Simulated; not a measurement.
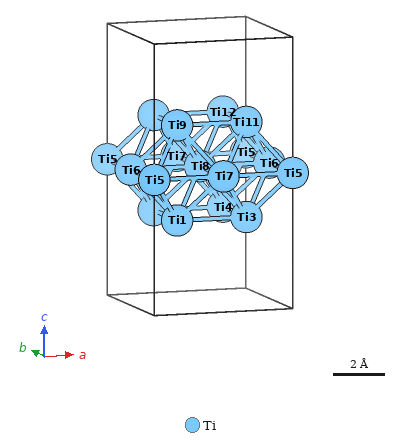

**Figure 1.** The input geometry (ball-and-stick view of the cell of the calculation, with the vacuum cut short, seen slightly off an axis; atoms are numbered from 1 in the order of the input). An atom can appear more than once, as a periodic image. Near neighbours in the periodic cell (some may lie outside the picture): Ti has 8 Ti at 2.77 to 2.87 Å; Ti has 12 Ti at 2.77 to 2.87 Å.

**Run report: Ti, single-point calculation**

The run: single-point calculation of Ti (slab, 12 atoms in the cell). Method and program: DFT PBEsol, scalar-relativistic, plane waves, PAW, PAW set soft_1, no spin polarisation.

The structure derives from an entry of the Crystallography Open Database. Figures and captions count atoms from 1; the log counts them from 0 in places.

The input:
```yaml
crystal:
  lattice:
    - [5.7352564297, 0.0, 0.0]
    - [0.0, 5.7352564297, 0.0]
    - [0.0, 0.0, 19.2700584075]
  atoms:
    - { symbol: Ti, position: [0.25, 0.25, 0.2075759147] }
    - { symbol: Ti, position: [0.25, 0.75, 0.2075759147] }
    - { symbol: Ti, position: [0.75, 0.25, 0.2075759147] }
    - { symbol: Ti, position: [0.75, 0.75, 0.2075759147] }
    - { symbol: Ti, position: [0.0, 0.0, 0.3052972905] }
    - { symbol: Ti, position: [0.0, 0.5, 0.3052972905] }
    - { symbol: Ti, position: [0.5, 0.0, 0.3052972905] }
    - { symbol: Ti, position: [0.5, 0.5, 0.3052972905] }
    - { symbol: Ti, position: [0.25, 0.25, 0.4032192453] }
    - { symbol: Ti, position: [0.25, 0.75, 0.4032192453] }
    - { symbol: Ti, position: [0.75, 0.25, 0.4032192453] }
    - { symbol: Ti, position: [0.75, 0.75, 0.4032192453] }
basis:
  ecutwfc: 420
kpoints:
  mp_grid: { grid: [5, 5, 1] }
hamiltonian:
  xc: pbesol
  pseudopotentials: { kind: paw, paw: { folder: soft_1 } }
scf:
  occupations: { method: gaussian, width: 0.1 }
output:
  forces: true
  eigenvalues: true
efield:
  axis: 3
  dipole_correction: true
  ramp_width: 0.04
```

Machine: 2 threads of Arm Neoverse V1, 24 GiB of memory available, shared host.

Launched with:
```bash
dft run input.yaml --threads 2 --pin off --max-ram 6144MiB --backend cpu --events-out ev --progress --plain --runs-dir out
```

Output:
```
Warning: [file] the record states the generating functional pbe (its physics header spells it `PBE`), which answers neither for hamiltonian.xc's functional nor for the pbesol family's — results may be inconsistent (PPs are generated against a specific XC)
Engine: dft, aarch64-unknown-linux-gnu
Pseudopotentials: kind: paw
Pseudopotential: Ti, paw, valence charge 12, recommended cutoff 420 eV (normal), [file]
Functional definition: PBEsol
  exchange = pbesol_x
  correlation = pbesol_c
Crystal: 12 atoms, lattice volume = 633.853 Å³
Basis set: ecut = 420 eV, 12421 PW (Γ), exchange–correlation on 80×80×270 points (8 copies of the dense FFT grid, shifted against one another)
Bands: 87, of which v1, the nominal top of the filled ones, is band 72 counted from 1 (71 counted from 0)
Symmetry: 32 space group operations
Space group: P4mm (ITA 99), of the structure as read, at distance tolerance 8.6e-5 Å
k-points: 6 of 25
Non-local potential: Ti, projectors of the file, l = 0: 3, l = 1: 2, l = 2: 3, l = 3: 1
PAW form: soft (Blöchl's): semilocal exchange-correlation on the pseudo side does not see the compensation charge
PAW frozen core: Ti, regenerated for the run's functional, and the local potential with it (the file was generated under x = pbe(κ = 0.804, μ = 0.2195149727645171), c = pbe(β = 0.06672455060314922))
PAW one-centre angular grid: Ti, 590 points (default); XC on 64 Gauss nodes
Initial density: superposition of atomic densities (neutral atoms: chi_scale 0, normalization atom)
Initial wavefunctions: pseudopotential atomic-orbital guess
Functional: x = pbesol(κ = 0.804, μ = 0.12345679012345678), c = pbesol(β = 0.046)
SCF iter   1: F=—  HF=-29698.436991 eV  |F-HF|=—  |Δ(HF+E_count)|=         —  Δρ=6.70e-2  dr2=1.81e2  ethr=3.10e-3  p=0.000 e·Å  D=1.24e-7 V/Å  ΔV_dip=-0.00 eV  dr2_dipole=5.75e-4  V_vac-E_F(+/−)=8.39/8.39 eV  ⟨swp⟩=10.3  Hψ=2773  notcnv=0
efield: sawtooth ramp at fractional position 0.7854 (placed from the atoms, in the widest stretch of the axis that holds none; the zero of the levels goes with the place), width 0.0400; the density the first Hamiltonian is built on has a dipole p = 0.000 e·Å; the dipole correction subtracts the counter field D = 1.24e-7 V/Å, which shifts the + side's vacuum level by -0.00 eV against the − side's; the planar-averaged density in the ramp window peaks in size at 3.4e-7 e/Å³
preconditioner: auto → LDOS  [metal: Δε(μ)=0.100 eV  Ē_g=3.070 eV  σ=0.100 eV  W_gap=0.46  n_scr=92 (ndim 8)  ℏωp=10.2 eV  f_vac=0.567  D(μ)=6.57/eV (n_scr^D=28)  β→1.0]
SCF iter   2: F=—  HF=-29787.064344 eV  |F-HF|=—  |Δ(HF+E_count)|=    8.86e1  Δρ=1.24e-1  dr2=2.78e3  ethr=3.10e-3  p=0.021 e·Å  D=6.03e-3 V/Å  ΔV_dip=-0.12 eV  dr2_dipole=1.70e0  V_vac-E_F(+/−)=-3.14/-3.03 eV  ⟨swp⟩=22.3  Hψ=7594  notcnv=0  defer=28  recentre
SCF iter   3: F=—  HF=-29683.295464 eV  |F-HF|=—  |Δ(HF+E_count)|=    1.04e2  Δρ=2.44e-2  dr2=2.90e1  ethr=3.10e-3  p=0.008 e·Å  D=2.42e-3 V/Å  ΔV_dip=-0.05 eV  dr2_dipole=1.47e-3  V_vac-E_F(+/−)=6.76/6.81 eV  ⟨swp⟩=14.0  Hψ=4675  notcnv=0  defer=11
SCF iter   4: F=—  HF=-29680.516307 eV  |F-HF|=—  |Δ(HF+E_count)|=    2.78e0  Δρ=1.21e-2  dr2=1.03e1  ethr=3.10e-3  p=-0.032 e·Å  D=-9.06e-3 V/Å  ΔV_dip=0.17 eV  dr2_dipole=5.03e-3  V_vac-E_F(+/−)=9.39/9.24 eV  ⟨swp⟩=4.8  Hψ=1092  notcnv=0  defer=22
SCF iter   5: F=—  HF=-29679.941492 eV  |F-HF|=—  |Δ(HF+E_count)|=   5.75e-1  Δρ=7.49e-3  dr2=2.75e0  ethr=3.10e-3  p=-0.040 e·Å  D=-1.15e-2 V/Å  ΔV_dip=0.22 eV  dr2_dipole=4.92e-3  V_vac-E_F(+/−)=9.43/9.23 eV  ⟨swp⟩=5.8  Hψ=965  notcnv=0  defer=21
SCF iter   6: F=—  HF=-29679.687661 eV  |F-HF|=—  |Δ(HF+E_count)|=   2.54e-1  Δρ=4.50e-3  dr2=2.76e0  ethr=1.91e-3  p=-0.036 e·Å  D=-1.01e-2 V/Å  ΔV_dip=0.20 eV  dr2_dipole=6.27e-4  V_vac-E_F(+/−)=8.77/8.60 eV  ⟨swp⟩=2.7  Hψ=640  notcnv=0  defer=18
SCF iter   7: F=—  HF=-29679.162465 eV  |F-HF|=—  |Δ(HF+E_count)|=   5.25e-1  Δρ=3.05e-3  dr2=9.53e-1  ethr=1.91e-3  p=-0.027 e·Å  D=-7.80e-3 V/Å  ΔV_dip=0.15 eV  dr2_dipole=3.55e-5  V_vac-E_F(+/−)=7.46/7.32 eV  ⟨swp⟩=3.5  Hψ=723  notcnv=0  defer=17
SCF iter   8: F=—  HF=-29678.848493 eV  |F-HF|=—  |Δ(HF+E_count)|=   3.14e-1  Δρ=1.87e-3  dr2=2.13e-1  ethr=6.62e-4  p=-0.012 e·Å  D=-3.50e-3 V/Å  ΔV_dip=0.07 eV  dr2_dipole=9.59e-5  V_vac-E_F(+/−)=5.76/5.70 eV  ⟨swp⟩=2.3  Hψ=678  notcnv=0  defer=17
SCF iter   9: F=—  HF=-29678.784046 eV  |F-HF|=—  |Δ(HF+E_count)|=   6.44e-2  Δρ=1.07e-3  dr2=3.66e-2  ethr=1.48e-4  p=-0.003 e·Å  D=-8.41e-4 V/Å  ΔV_dip=0.02 eV  dr2_dipole=3.20e-5  V_vac-E_F(+/−)=4.75/4.74 eV  ⟨swp⟩=2.8  Hψ=745  notcnv=0  defer=18
SCF iter  10: F=—  HF=-29678.781966 eV  |F-HF|=—  |Δ(HF+E_count)|=   2.08e-3  Δρ=6.05e-4  dr2=3.87e-3  ethr=2.54e-5  p=0.002 e·Å  D=4.74e-4 V/Å  ΔV_dip=-0.01 eV  dr2_dipole=2.16e-5  V_vac-E_F(+/−)=4.03/4.04 eV  ⟨swp⟩=3.7  Hψ=693  notcnv=0  defer=18
SCF iter  11: F=—  HF=-29678.781939 eV  |F-HF|=—  |Δ(HF+E_count)|=   2.64e-5  Δρ=2.68e-4  dr2=3.20e-4  ethr=2.69e-6  p=0.000 e·Å  D=1.19e-4 V/Å  ΔV_dip=-0.00 eV  dr2_dipole=5.11e-6  V_vac-E_F(+/−)=4.08/4.08 eV  ⟨swp⟩=3.0  Hψ=894  notcnv=0  defer=18
SCF iter  12: F=—  HF=-29678.781942 eV  |F-HF|=—  |Δ(HF+E_count)|=   2.88e-6  Δρ=7.07e-5  dr2=4.99e-5  ethr=2.22e-7  p=0.000 e·Å  D=9.01e-5 V/Å  ΔV_dip=-0.00 eV  dr2_dipole=3.46e-7  V_vac-E_F(+/−)=4.07/4.07 eV  ⟨swp⟩=3.7  Hψ=911  notcnv=0  defer=18
SCF iter  13: F=—  HF=-29678.781787 eV  |F-HF|=—  |Δ(HF+E_count)|=   1.55e-4  Δρ=4.61e-5  dr2=2.30e-5  ethr=3.47e-8  p=0.000 e·Å  D=3.75e-5 V/Å  ΔV_dip=-0.00 eV  dr2_dipole=4.11e-7  V_vac-E_F(+/−)=4.07/4.07 eV  ⟨swp⟩=2.5  Hψ=693  notcnv=0  defer=18
SCF iter  14: F=—  HF=-29678.781789 eV  |F-HF|=—  |Δ(HF+E_count)|=   1.84e-6  Δρ=2.03e-5  dr2=2.97e-6  ethr=1.60e-8  p=0.000 e·Å  D=2.54e-5 V/Å  ΔV_dip=-0.00 eV  dr2_dipole=4.38e-9  V_vac-E_F(+/−)=4.07/4.07 eV  ⟨swp⟩=2.5  Hψ=699  notcnv=0  defer=18
SCF iter  15: F=—  HF=-29678.781790 eV  |F-HF|=—  |Δ(HF+E_count)|=   6.72e-7  Δρ=8.31e-6  dr2=5.13e-7  ethr=2.06e-9  p=0.000 e·Å  D=9.47e-6 V/Å  ΔV_dip=-0.00 eV  dr2_dipole=4.71e-10  V_vac-E_F(+/−)=4.07/4.07 eV  ⟨swp⟩=3.7  Hψ=1008  notcnv=0  defer=18
SCF iter  16: F=-29678.781790 eV  HF=-29678.781790 eV  |F-HF|=1.78e-8  |Δ(HF+E_count)|=   4.49e-8  Δρ=1.97e-6  dr2=6.00e-8  ethr=6.94e-11  p=0.000 e·Å  D=1.25e-6 V/Å  ΔV_dip=-0.00 eV  dr2_dipole=2.18e-10  V_vac-E_F(+/−)=4.07/4.07 eV  ⟨swp⟩=24.3  Hψ=4085  notcnv=0
SCF 1 converged in 16 iterations: F = -29678.781790 eV  dr2 = 6.00e-8
  greatest PAW one-centre occupation: 0.999 electrons in one spin orbital (limit 2), on the Ti atom at site 7 (counted from 0), in its partial waves of l = 0
```

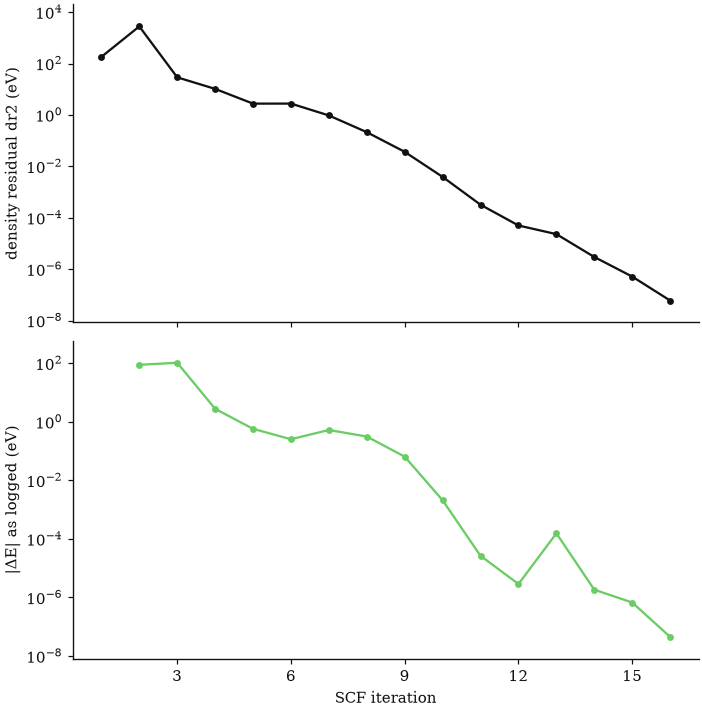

**Figure 2.** Convergence of the self-consistent field: density residual dr2 and size of the energy change against the SCF iteration. The residual comes down, with one marked jump up, by a factor of about 15, at step 2.

```
SCF converged after 16 iterations
Free energy (F): -29678.781790 eV
Harris-Foulkes:  -29678.781790 eV  (|F-HF|=1.78e-8)
Internal energy: -29678.642479 eV  (E = F + TS)
E sigma→0 (E₀):  -29678.712134 eV
Entropy (-TS):   -0.139311 eV (-11.609 meV/atom)
Fermi energy:    1.692105 eV
Dipole field:    D = 0.000012 V/Å  (p = 0.000043 e·Å, saw-weighted, corrected)
Work function:   Φ+ = 4.0649 eV   Φ− = 4.0651 eV
Levels:          The Fermi level and band energies are counted from a zero that moves with the ramp; work functions are not
--- Per-component energies (eV) ---
  E_band       = -3525.997085
  E_kinetic    = 3379.295157
  E_local      = -103762.430504  (includes V_loc(G=0)·N_el)
  E_nonlocal   = 749.721100
  E_hartree    = 49965.128446
  E_xc         = -1375.852321
  E_vxc        = -1730.295283  (∫ρ·V_xc dr)
  E_paw        = -12212.424748  (= ΣΔE_a)
  E_vpaw       = -2092.476809  (= ΣTr[D̂ρ^β])
  E_aug_tail   = -0.000920  (compensation charges beyond the density's cutoff)
  E_efield     = 0.000000  (sawtooth field / dipole correction)
  E_vefield    = 0.000001  (∫n·V_field dr)
  E_ewald      = 33576.248696
  E_core_change = 1.672614  (= ΣΔE_core)
  E_smearing   = -0.139311  (= −TS)
  E_closure    = 0.000000  (closes the sum)
  Σ components = -29678.781790   (vs F -29678.781790, Δ=0.00e0)
--- Forces (eV/Å), atoms counted from 1 ---
  atom   1  Ti     0.00000000    -0.00000000    -0.00100832
  atom   2  Ti     0.00000000     0.00000000    -0.00100832
  atom   3  Ti     0.00000000     0.00000000    -0.00100832
  atom   4  Ti    -0.00000000     0.00000000    -0.00100832
  atom   5  Ti    -0.00000000     0.00000000     0.01868694
  atom   6  Ti     0.00000000     0.00000000     0.01868694
  atom   7  Ti     0.00000000     0.00000000     0.01868694
  atom   8  Ti     0.00000000    -0.00000000     0.01868694
  atom   9  Ti    -0.00000000    -0.00000000    -0.01772135
  atom  10  Ti    -0.00000000    -0.00000000    -0.01772135
  atom  11  Ti    -0.00000000    -0.00000000    -0.01772135
  atom  12  Ti    -0.00000000    -0.00000000    -0.01772135
  max |Σ_I F_I| component: 1.71e-4 eV/Å
--- Band table (eV; the first three rows and the last of 6) ---
  k-point 0: bands = ["-54.7929", "-54.7703", "-54.7218", "-54.7218", "-54.7201", "-54.7201", "-54.6737", "-54.6721", "-54.3050", "-54.2770", "-54.2770", "-54.2273", "-31.4138", "-31.4138", "-31.4075", "-31.4075", "-31.3846", "-31.3533", "-31.3533", "-31.2949", "-31.2949", "-31.2591", "-31.2409", "-31.2409", "-31.2020", "-31.2020", "-31.1704", "-31.1563", "-30.9294", "-30.9294", "-30.8807", "-30.8807", "-30.8449", "-30.8449", "-30.8434", "-30.8434", "-30.7652", "-30.7652", "-30.7367", "-30.7367", "-30.6038", "-30.5535", "-30.5245", "-30.5245", "-30.4736", "-30.4736", "-30.4619", "-30.4619", "-3.6460", "-1.9352", "-1.0109", "-0.7517", "-0.7517", "-0.6090", "-0.5385", "-0.3874", "-0.3874", "-0.0047", "0.1887", "0.1887", "0.2362", "0.2786", "0.2786", "1.0363", "1.3916", "1.3916", "1.5656", "1.5656", "1.6457", "1.6755", "1.6755", "1.7061", "1.7061", "1.7924", "2.4630", "2.5499", "2.5499", "2.5540", "2.5540", "2.5890", "2.5890", "2.6144", "2.6144", "2.7570", "2.7570", "2.8419", "2.8419"]
  k-point 1: bands = ["-54.7862", "-54.7655", "-54.7285", "-54.7251", "-54.7172", "-54.7156", "-54.6783", "-54.6767", "-54.3022", "-54.2796", "-54.2723", "-54.2321", "-31.3990", "-31.3930", "-31.3902", "-31.3794", "-31.3727", "-31.3424", "-31.3296", "-31.2963", "-31.2681", "-31.2596", "-31.2556", "-31.2097", "-31.2038", "-31.1976", "-31.1777", "-31.1606", "-30.9630", "-30.9380", "-30.9218", "-30.9038", "-30.8824", "-30.8772", "-30.8534", "-30.8471", "-30.7537", "-30.7436", "-30.7216", "-30.7198", "-30.5940", "-30.5397", "-30.5304", "-30.5213", "-30.5066", "-30.4967", "-30.4720", "-30.4626", "-3.4296", "-1.7446", "-1.1128", "-0.8407", "-0.5797", "-0.4911", "-0.4474", "-0.4296", "-0.2150", "0.1027", "0.1321", "0.2923", "0.3253", "0.3315", "0.4245", "1.0959", "1.2249", "1.2679", "1.3782", "1.3868", "1.5072", "1.5776", "1.6450", "1.6717", "1.8411", "1.8453", "2.1383", "2.2662", "2.5182", "2.6000", "2.6038", "2.6737", "2.6815", "2.6879", "2.6879", "2.7542", "2.8395", "2.8689", "2.9873"]
  k-point 2: bands = ["-54.7686", "-54.7531", "-54.7465", "-54.7377", "-54.7052", "-54.7036", "-54.6904", "-54.6888", "-54.2951", "-54.2864", "-54.2599", "-54.2446", "-31.3589", "-31.3551", "-31.3451", "-31.3433", "-31.3266", "-31.3201", "-31.3164", "-31.3060", "-31.3032", "-31.2974", "-31.1880", "-31.1863", "-31.1723", "-31.1605", "-31.1400", "-31.1056", "-31.0673", "-31.0504", "-31.0235", "-30.9830", "-30.9015", "-30.8754", "-30.8679", "-30.8564", "-30.7310", "-30.7161", "-30.6799", "-30.6660", "-30.5886", "-30.5802", "-30.5711", "-30.5471", "-30.5216", "-30.5169", "-30.4682", "-30.4647", "-2.8227", "-1.9588", "-1.2539", "-0.7248", "-0.4173", "-0.2059", "-0.1778", "-0.1709", "-0.0098", "0.1587", "0.2113", "0.3657", "0.3865", "0.6005", "0.7435", "0.8329", "0.9196", "0.9581", "0.9845", "1.2694", "1.4455", "1.5953", "1.6203", "1.6744", "1.7820", "1.7899", "1.9008", "1.9174", "2.6531", "2.6546", "2.7189", "2.7822", "2.8407", "2.9066", "2.9364", "2.9618", "2.9820", "3.0436", "3.1174"]
  k-point 5: bands = ["-54.7468", "-54.7362", "-54.7272", "-54.7272", "-54.7210", "-54.7210", "-54.7098", "-54.7059", "-54.2828", "-54.2720", "-54.2720", "-54.2590", "-31.3096", "-31.3096", "-31.3015", "-31.2934", "-31.2927", "-31.2782", "-31.2782", "-31.2419", "-31.2077", "-31.1748", "-31.1748", "-31.1699", "-31.1699", "-31.1631", "-31.1360", "-31.1182", "-31.0766", "-31.0742", "-31.0339", "-31.0339", "-31.0166", "-31.0100", "-31.0100", "-31.0069", "-30.6634", "-30.6599", "-30.6546", "-30.6546", "-30.5818", "-30.5793", "-30.5793", "-30.5699", "-30.5419", "-30.5246", "-30.5246", "-30.5150", "-2.0727", "-1.3269", "-1.3269", "-0.8125", "-0.5232", "0.0108", "0.0108", "0.1269", "0.3470", "0.4795", "0.4795", "0.5071", "0.8011", "0.8558", "0.8693", "0.8693", "1.0758", "1.2055", "1.2055", "1.2251", "1.2720", "1.4316", "1.4873", "1.4963", "1.4963", "1.6009", "1.6009", "1.9933", "2.3150", "2.3927", "2.3927", "2.4435", "2.5221", "2.6419", "2.6858", "2.6858", "2.7245", "2.7245", "2.9773"]
```

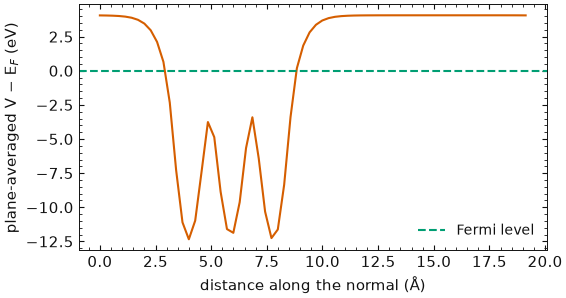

**Figure 3.** Plane average of the electrostatic potential energy of an electron across the cell, from the Fermi level. The vacuum level lies 4.06 eV above the Fermi level.

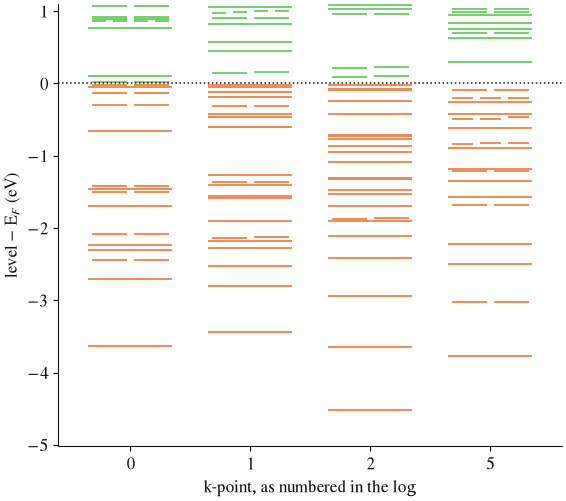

**Figure 4.** Kohn–Sham levels near the Fermi level (dotted) at the few k-points that the log prints; levels within 0.02 eV of each other stand side by side. The system is metallic on the full mesh.

Key numbers:

- outcome: converged
- electrons treated: 144
- free energy: −29678.7818 eV
- work function, top face: 4.06 eV
- work function, bottom face: 4.07 eV
- Fermi energy: 1.692 eV
- gap on the k-point mesh: none (metallic)
- work function (upper face): 4.06 eV
- largest force (length of the vector): 0.019 eV/Å
- wall time: 45 s (CPU time 82 s)
- peak memory: 0.94 GiB

Notes:

Notes on the run: the PAW datasets were made with another functional.
